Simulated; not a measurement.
C10H9FRu (charge +1): single-point calculation

The run: single-point calculation of C10H9FRu, charge +1, multiplicity 4. Method and program: UKS PBE0-D4/def2-SVP.

The geometry comes from this level: r2SCAN-D4/def2-SVP.

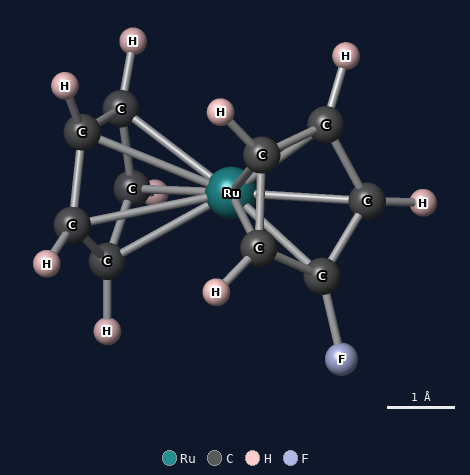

The structure (ball-and-stick view, seen at a tilt). Sticks mark near contacts.

### Summary

| quantity | value |
| --- | --- |
| outcome | converged |
| total energy | −15783.5550 eV |
| mean-field energy | −15782.9691 eV |
| dispersion energy | −0.5859 eV |
| ⟨S²⟩ | 3.770 |
| SCF solution under orbital rotations | stable |
| HOMO (either spin) | −9.85 eV |
| LUMO (either spin) | −7.44 eV |
| hardware | 4 threads of Intel Xeon, 15 GiB of memory available, shared host |
| wall time | 23 s (CPU time 87 s) |
| peak memory | 1.4 GiB |

### The input
```yaml
crystal:
  periodic: [false, false, false]
  atoms:
    - {symbol: Ru, position_ang: [-0.611967, -0.283918, 0.014637]}
    - {symbol: C, position_ang: [-0.826788, 0.788280, 1.980415]}
    - {symbol: C, position_ang: [0.560069, 1.071315, 1.704467]}
    - {symbol: C, position_ang: [1.264305, -0.147632, 1.650636]}
    - {symbol: C, position_ang: [0.319332, -1.216765, 1.852583]}
    - {symbol: C, position_ang: [-0.957673, -0.629959, 2.147306]}
    - {symbol: H, position_ang: [-1.608079, 1.532665, 2.142821]}
    - {symbol: H, position_ang: [0.978950, 2.066342, 1.544805]}
    - {symbol: H, position_ang: [2.324857, -0.271794, 1.427188]}
    - {symbol: H, position_ang: [0.561014, -2.280407, 1.896464]}
    - {symbol: H, position_ang: [-1.862253, -1.165571, 2.443100]}
    - {symbol: C, position_ang: [0.114485, -1.103142, -1.996144]}
    - {symbol: F, position_ang: [0.291646, -2.383672, -2.221698]}
    - {symbol: C, position_ang: [-1.132384, -0.410738, -2.118798]}
    - {symbol: C, position_ang: [-0.848050, 0.964383, -1.817336]}
    - {symbol: C, position_ang: [0.579584, 1.098770, -1.627172]}
    - {symbol: C, position_ang: [1.175347, -0.170025, -1.727765]}
    - {symbol: H, position_ang: [-2.087026, -0.846790, -2.419464]}
    - {symbol: H, position_ang: [-1.561126, 1.788550, -1.869123]}
    - {symbol: H, position_ang: [1.098639, 2.031827, -1.401978]}
    - {symbol: H, position_ang: [2.227104, -0.431709, -1.604934]}
basis:
  gaussian: {orbitals: def2-SVP, initial_orbitals: start.molden}
total_charge: 1
magnetization: {spin_polarized: true, initial_magnetization: 3}
hamiltonian: {xc: pbe0, dispersion: d4}
output: {orbitals: {seedname: orbitals}}
```

Launch command:
```bash
dft run in.yaml --threads 4 --pin off --events-out ev --progress --plain --max-ram 6963MiB
```

### What the program printed
```
Functional definition: PBE0
  name "PBE0"
  cite "Adamo & Barone, J. Chem. Phys. 110, 6158 (1999) doi:10.1063/1.478522"
  cite "Perdew, Burke & Ernzerhof, Phys. Rev. Lett. 77, 3865 (1996) doi:10.1103/PhysRevLett.77.3865"
  parent pbe
  parameter a = 0.25
  parameter kappa = 0.804
  parameter beta = 0.06672455060314922
  exchange = (1 - a)*pbe_x(kappa = kappa, mu = beta*pi^2/3) + a*exact_x
  correlation = pbe_c(beta = beta)
2589 factors; their error is unknown
mean field evaluation 1: about -15782.8791 eV, gradient 3.9e0 eV
mean field evaluation 2: about -15782.9844 eV, gradient 1.1e-1 eV
mean field evaluation 4: about -15782.9691 eV, gradient 1.7e-3 eV
mean field evaluation 8: about -15768.7568 eV, gradient 5.2e1 eV
mean field evaluation 16: about -15782.9722 eV, gradient 3.2e-1 eV
mean field evaluation 32: about -15782.9691 eV, gradient 5.9e-4 eV
mean field -15782.96908840 eV, -580.0134159179 hartree, gradient 2.4e-5 eV, S^2 3.770254; 3 other end points of the search recorded, 0 dependent functions left out
reference -15782.96913220 eV, -580.0134175277 hartree; 48, 45 occupied and 182, 185 virtual orbitals, 2589 factors
Total energy: -15783.55502102 eV, -580.0349485445 hartree
```

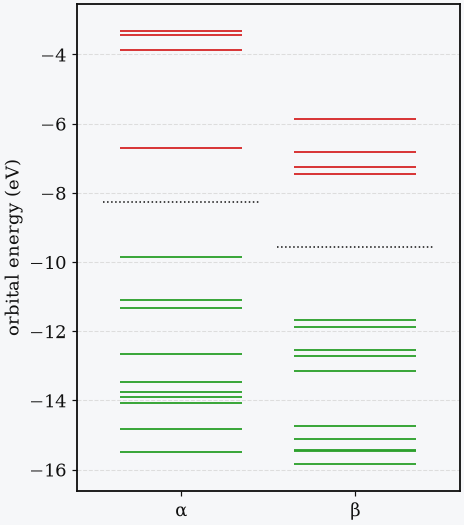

Orbital energies near the frontier for α and β spins; the dotted line parts filled from empty levels, and levels within 0.02 eV of each other stand side by side. α: highest filled −9.85 eV, lowest empty −6.69 eV, 3.16 eV apart; β: highest filled −11.67 eV, lowest empty −7.44 eV, 4.23 eV apart.
